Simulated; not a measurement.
# Charge states of N_O in SiO₂

N on an O site (N_O) in SiO₂ (P3₁21), in a supercell of 72 atoms. The energies are HSE06 results of an electronic-structure code. Formation energies are given with chemical potentials of the pure elements. For O that is the O-rich limit. Other conditions shift all charge states alike, by an amount that depends on the compounds of N too. Each straight piece belongs to one charge state, whose charge is the slope; dots mark the transition levels.

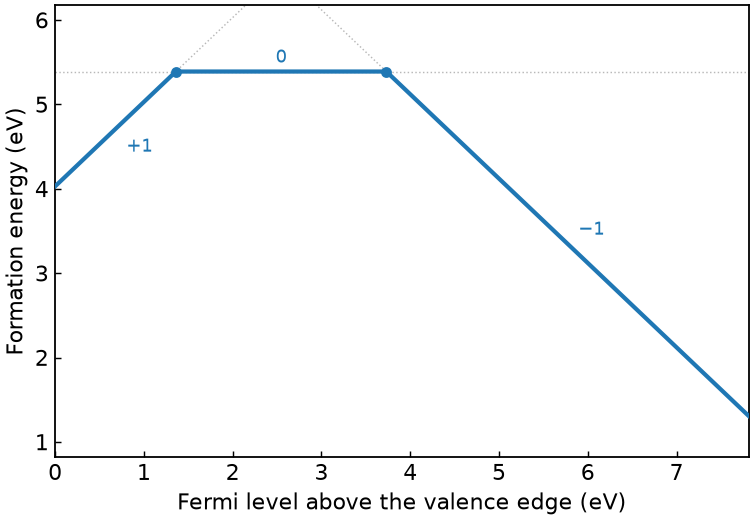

**Which charge state is the lowest with the Fermi level 6.2 eV above the valence edge, and what does the defect cost there?** −1, at 2.92 eV.

**Where is the level ε(0/−1)?** 3.73 eV above the valence edge, which is 4.08 eV below the conduction edge.

Charge states from +1 to −1 were run. The corrections for finite cell size reach 0.43 eV. The gap is 7.81 eV in HSE06; for gaps this wide it too falls short as a rule. The chemical potential of N is that of the pure element; where a compound with the host's elements holds it more firmly, the true limit is lower, which raises all these energies alike and leaves the levels alone.

Unless a measurement is named, the values are calculated.

Measured cost of this study's runs, whether or not they are used above, all on 8 threads of Arm Neoverse V2, shared host:

| run | level | formula | atoms | charge | k-mesh | cutoff | wall time |
| --- | --- | --- | --- | --- | --- | --- | --- |
| relaxation of atoms | HSE06 | Si24NO47 | 72 | -1 | 1×1×1 | 420 eV | 2.6 min |
| relaxation of atoms | HSE06, spin-polarised | Si24NO47 | 72 | 0 | 1×1×1 | 420 eV | 5.3 min |
| relaxation of atoms | HSE06 | Si24NO47 | 72 | +1 | 1×1×1 | 420 eV | 12 min |
| relaxation of atoms | HSE06, spin-polarised | Si24NO47 | 72 | +1 | 1×1×1 | 420 eV | 7.8 min |
| relaxation of atoms | HSE06 | SiO2 | 18 | 0 | 2×2×1 | 420 eV | 14 s |
| SCF, from a saved state | HSE06 | Si24NO47 | 72 | -1 | 1×1×1 | 420 eV | 29 s |
| SCF and fields at the nuclei, from a saved state | HSE06, spin-polarised | Si24NO47 | 72 | 0 | 1×1×1 | 420 eV | 79 s |
| SCF, from a saved state | HSE06 | Si24NO47 | 72 | +1 | 1×1×1 | 420 eV | 30 s |
| SCF and fields at the nuclei, from a saved state | HSE06, spin-polarised | Si24NO47 | 72 | +1 | 1×1×1 | 420 eV | 69 s |
| SCF and bands | HSE06 | SiO2 | 18 | 0 | 2×2×1 | 420 eV | 6.7 min |
| place-levels (post-processing) | HSE06 | Si24NO47 | 72 | 0 | – | – | 0.21 s |

Each time is that of one step. Some steps read the files of earlier runs, which need not all be listed here.
